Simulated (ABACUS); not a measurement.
# Single-point calculation at one volume of an equation of state of Tc (part 1 of 2)

- system: Tc (Fm-3m, 1 atom in the cell)
- method: Kohn-Sham DFT of a periodic cell, PBE, PseudoDojo NC SR 0.4.1 PBE standard, no spin polarisation (ABACUS 3.10.1)

The structure derives from an entry of the Crystallography Open Database. It belongs to a series of runs on one base structure; here: volume scaled by 0.94.

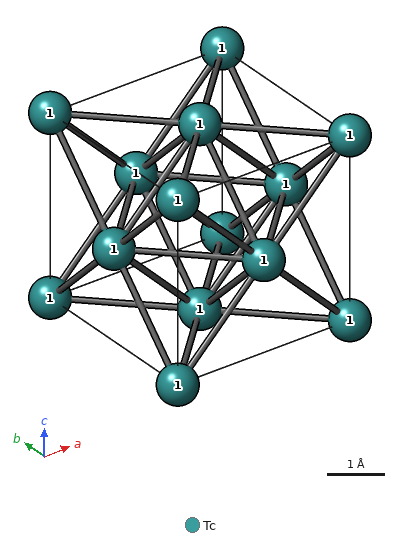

Fig. 1: The input geometry (ball-and-stick view of the cell 4 times as large as that of the calculation, set on its symmetry axes, seen at an oblique angle; atoms are numbered from 1 in the order of the input). Near neighbours in the crystal (not all of them lie inside the picture): Tc has 12 Tc at 2.70 Å.

**Input**
```
INPUT_PARAMETERS
suffix              Tc
calculation         scf
basis_type          lcao
pseudo_dir          ./
orbital_dir         ./
symmetry            1
dft_functional      pbe
ecutwfc             100
pseudo_rcut         10
nspin               1
nbands              10
ks_solver           genelpa
smearing_method     fd
smearing_sigma      0.00367493
scf_thr             1e-07
scf_nmax            100
mixing_type         broyden
mixing_beta         0.7
cal_force           1
cal_stress          1
out_mul             1
```

**File STRU**
```
ATOMIC_SPECIES
Tc 97.9072 Tc.upf

NUMERICAL_ORBITAL
Tc_confined-atom_7au_2s1p1d.orb

LATTICE_CONSTANT
1.8897261246

LATTICE_VECTORS
0.0000000000 1.9101929120 1.9101929120
1.9101929120 0.0000000000 1.9101929120
1.9101929120 1.9101929120 0.0000000000

ATOMIC_POSITIONS
Direct

Tc
0.0
1
0.0000000000 0.0000000000 0.0000000000 1 1 1
```

**File KPT**
```
K_POINTS
0
Gamma
12 12 12 0 0 0
```

Machine: 4 threads of INTEL XEON PLATINUM @ 2.30GHz (Emerald Rapids), 24 GiB of memory available, shared host.

Run as:
```bash
OMP_NUM_THREADS=1 mpirun -np 4 abacus > log
```

**Log**
```
ABACUS v3.10.1

               Atomic-orbital Based Ab-initio Computation at UStc

 ------------------------------------------------------------------------------------

 READING GENERAL INFORMATION
                           global_out_dir = OUT.Tc/
                           global_in_card = INPUT
                               pseudo_dir = ./
                              orbital_dir = ./
                                    DSIZE = 4
                                    GSIZE = 1

 READING UNITCELL INFORMATION
                                    ntype = 1
                  lattice constant (Bohr) = 1.88973
              lattice constant (Angstrom) = 1

 READING ATOM TYPE 1
                               atom label = Tc
                      L=0, number of zeta = 2
                      L=1, number of zeta = 1
                      L=2, number of zeta = 1
             number of atom for this type = 1

                        TOTAL ATOM NUMBER = 1
DIRECT COORDINATES
    atom                   x                   y                   z     mag                  vx                  vy                  vz
taud_Tc1            0.0000000000        0.0000000000        0.0000000000  0.0000        0.0000000000        0.0000000000        0.0000000000

                          Volume (Bohr^3) = 94.0715
                             Volume (A^3) = 13.9399

 Lattice vectors: (Cartesian coordinate: in unit of a_0)
                   +0            +1.91019            +1.91019
             +1.91019                  +0            +1.91019
             +1.91019            +1.91019                  +0
 Reciprocal vectors: (Cartesian coordinate: in unit of 2 pi/a_0)
            -0.261754           +0.261754           +0.261754
            +0.261754           -0.261754           +0.261754
            +0.261754           +0.261754           -0.261754
 The esolver type has been set to : ksdft_lcao

                PAO radial cut off (Bohr) = 10

 Read in pseudopotential file is Tc.upf
                     pseudopotential type = NC
          exchange-correlation functional = PBE
                 nonlocal core correction = 1
                        valence electrons = 15
                                     lmax = 2
                           number of zeta = 4
                     number of projectors = 6
                           L of projector = 0
                           L of projector = 0
                           L of projector = 1
                           L of projector = 1
                           L of projector = 2
                           L of projector = 2
     initial pseudo atomic orbital number = 10

 SETUP THE ELECTRONS NUMBER
            electron number of element Tc = 15
      total electron number of element Tc = 15
            AUTOSET number of electrons:  = 15
                           occupied bands = 8
                                   NLOCAL = 10
                                   NBANDS = 10
                                   NBANDS = 10
                                   NLOCAL = 10

%%%%%%%%%%%%%%%%%%%%%%%%%%%%%%%%%%%%%%%%%%%%%%%%%%%%%%%%%%%%%%%%%%%%%%%%%%%%%%%%%%%%%%%%%%%%%%%%%%%%%%%%%%
 Warning: the number of valence electrons in pseudopotential > 7 for Tc: [Kr] 4d5 5s2
 Pseudopotentials with additional electrons can yield (more) accurate outcomes, but may be less efficient.
 If you're confident that your chosen pseudopotential is appropriate, you can safely ignore this warning.
%%%%%%%%%%%%%%%%%%%%%%%%%%%%%%%%%%%%%%%%%%%%%%%%%%%%%%%%%%%%%%%%%%%%%%%%%%%%%%%%%%%%%%%%%%%%%%%%%%%%%%%%%%

 SETUP THE PLANE WAVE BASIS
 energy cutoff for charge/potential (unit:Ry) = 400
            fft grid for charge/potential = [ 36, 36, 36 ]
                        fft grid division = [ 3, 3, 3 ]
        big fft grid for charge/potential = [ 12, 12, 12 ]
                                     nbxx = 432
                                     nrxx = 11664

 SETUP PLANE WAVES FOR CHARGE/POTENTIAL
                    number of plane waves = 12675
                         number of sticks = 721

 PARALLEL PW FOR CHARGE/POTENTIAL
     PROC   COLUMNS(POT)             PW
        1            180           3168
        2            180           3168
        3            181           3171
        4            180           3168
 --------------- sum -------------------
        4            721          12675
                            number of |g| = 177
                                  max |g| = 36.1759
                                  min |g| = 0.205545

----------- Double Check Mixing Parameters Begin ------------
mixing_type: broyden
mixing_beta: 0.7
mixing_gg0: 1
mixing_gg0_min: 0.1
mixing_ndim: 8
----------- Double Check Mixing Parameters End ------------

 LATTICE VECTORS: (CARTESIAN COORDINATE: IN UNIT OF A0)
                   +0            +1.91019            +1.91019
             +1.91019                  +0            +1.91019
             +1.91019            +1.91019                  +0
                       right hand lattice = 1
                                   NORM_A = 2.70142
                                   NORM_B = 2.70142
                                   NORM_C = 2.70142
                           ALPHA (DEGREE) = 60
                           BETA  (DEGREE) = 60
                           GAMMA (DEGREE) = 60

 The lattice vectors have been changed (STRU_SIMPLE.cif)

(for optimal symmetric configuration:)
                             BRAVAIS TYPE = 3
                     BRAVAIS LATTICE NAME = 03. Cubic F (face-centered)
                                    ibrav = 3
                                    IBRAV = 3
                                  BRAVAIS = FACE CENTERED CUBIC
                       LATTICE CONSTANT A = 3.82039
Original cell was already a primitive cell.
                        ROTATION MATRICES = 48
              PURE POINT GROUP OPERATIONS = 48
                   SPACE GROUP OPERATIONS = 48
                              POINT GROUP = O_h
               POINT GROUP IN SPACE GROUP = O_h

 SETUP K-POINTS
                                    nspin = 1
                   Input type of k points = Monkhorst-Pack(Gamma)
                                   nkstot = 1728
                       right hand lattice = 1
(for reciprocal lattice: )
                             BRAVAIS TYPE = 2
                     BRAVAIS LATTICE NAME = 02. Cubic I (body-centered)
                                    ibrav = 2
                       right hand lattice = 1
(for k-lattice: )
                             BRAVAIS TYPE = 2
                     BRAVAIS LATTICE NAME = 02. Cubic I (body-centered)
                                    ibrav = 2
                       right hand lattice = 1
                        ROTATION MATRICES = 48
                               nkstot_ibz = 72
K-POINTS REDUCTION ACCORDING TO SYMMETRY
     IBZ    DIRECT_X    DIRECT_Y    DIRECT_Z  WEIGHT  ibz2bz
       1  0.00000000  0.00000000  0.00000000  0.0006       0
       2  0.08333333  0.08333333  0.08333333  0.0046       1
       3  0.16666667  0.16666667  0.16666667  0.0046       2
       4  0.25000000  0.25000000  0.25000000  0.0046       3
       5  0.33333333  0.33333333  0.33333333  0.0046       4
       6  0.41666667  0.41666667  0.41666667  0.0046       5
       7  0.50000000  0.50000000  0.50000000  0.0023       6
       8  0.08333333  0.08333333  0.00000000  0.0035      13
       9  0.16666667  0.16666667  0.08333333  0.0139      14
      10  0.25000000  0.25000000  0.16666667  0.0139      15
      11  0.33333333  0.33333333  0.25000000  0.0139      16
      12  0.41666667  0.41666667  0.33333333  0.0139      17
      13  0.50000000  0.50000000  0.41666667  0.0139      18
      14  0.50000000  0.41666667  0.41666667  0.0139      19
      15  0.41666667  0.33333333  0.33333333  0.0139      20
      16  0.33333333  0.25000000  0.25000000  0.0139      21
      17  0.25000000  0.16666667  0.16666667  0.0139      22
      18  0.16666667  0.08333333  0.08333333  0.0069      23
      19  0.16666667  0.16666667  0.00000000  0.0035      26
      20  0.25000000  0.25000000  0.08333333  0.0139      27
      21  0.33333333  0.33333333  0.16666667  0.0139      28
      22  0.41666667  0.41666667  0.25000000  0.0139      29
      23  0.50000000  0.50000000  0.33333333  0.0139      30
      24 -0.41666667  0.41666667  0.41666667  0.0139      31
      25  0.50000000  0.33333333  0.33333333  0.0139      32
      26  0.41666667  0.25000000  0.25000000  0.0139      33
      27  0.33333333  0.16666667  0.16666667  0.0069      34
      28  0.25000000  0.25000000  0.00000000  0.0035      39
      29  0.33333333  0.33333333  0.08333333  0.0139      40
      30  0.41666667  0.41666667  0.16666667  0.0139      41
[... 42 further k points ...]

                               nkstot now = 72
[... K-POINTS DIRECT COORDINATES: 72 rows ...]

           k-point number in this process = 72
       minimum distributed K point number = 72
[... stars of the k points ...]

[... K-POINTS CARTESIAN COORDINATES: 72 rows ...]

[... K-POINTS DIRECT COORDINATES: 72 rows ...]

 SETUP PLANE WAVES FOR WAVE FUNCTIONS
     energy cutoff for wavefunc (unit:Ry) = 100
              fft grid for wave functions = [ 36, 36, 36 ]
                    number of plane waves = 2229
                         number of sticks = 223

 PARALLEL PW FOR WAVE FUNCTIONS
     PROC   COLUMNS(POT)             PW
        1             55            557
        2             56            556
        3             56            558
        4             56            558
 --------------- sum -------------------
        4            223           2229

 SET NONLOCAL PSEUDOPOTENTIAL PROJECTORS
 max number of nonlocal projetors among all species is 6

 -------------------------------------------
 SELF-CONSISTENT
 -------------------------------------------

 SETUP SEARCHING RADIUS FOR PROGRAM TO SEARCH ADJACENT ATOMS
                  longest orb rcut (Bohr) = 7
   longest nonlocal projector rcut (Bohr) = 1.42
                     search radius (Bohr) = 16.8
              searching radius is (Bohr)) = 16.8
         searching radius unit is (Bohr)) = 1.89
                         PeriodicBoundary = 1
                        Radius(unit:lat0) = 8.91
                                   glayer = [ 6, 6, 6 ]
                             glayer_minus = [ 5, 5, 5 ]

Find the coordinate range of the input atom(unit:lat0).
                                  min_tau = [ -19.1, -19.1, -19.1 ]
                                  max_tau = [ 19.1, 19.1, 19.1 ]
                                BoxNumber = [ 11, 11, 11 ]

 SETUP EXTENDED REAL SPACE GRID FOR GRID INTEGRATION
                          real space grid = [ 36, 36, 36 ]
                 big cell numbers in grid = [ 12, 12, 12 ]
             meshcell numbers in big cell = [ 3, 3, 3 ]
                        extended fft grid = [ 21, 21, 21 ]
                dimension of extened grid = [ 55, 55, 55 ]
                            UnitCellTotal = 125
              Atom number in sub-FFT-grid = 1
    Local orbitals number in sub-FFT-grid = 10
                                ParaV.nnr = 3525
                                 init_chg = atomic

 LCAO ALGORITHM --------------- ION=   1  ELEC=   1--------------------------------

 Density error is 0.0346109232855
----------------------------------------------------------
     Energy           Rydberg                 eV
----------------------------------------------------------
 E_KohnSham     -169.5234407495      -2306.4847387588
 E_Harris       -168.3493920425      -2290.5109866142
 E_Fermi        1.7968392388         24.4472520371
```

The PBE equation of state behind this needed 1.2 s of wall time on 4 MPI ranks of Intel Xeon Platinum 8581C (Emerald Rapids). The machine was shared, so the time is rough.
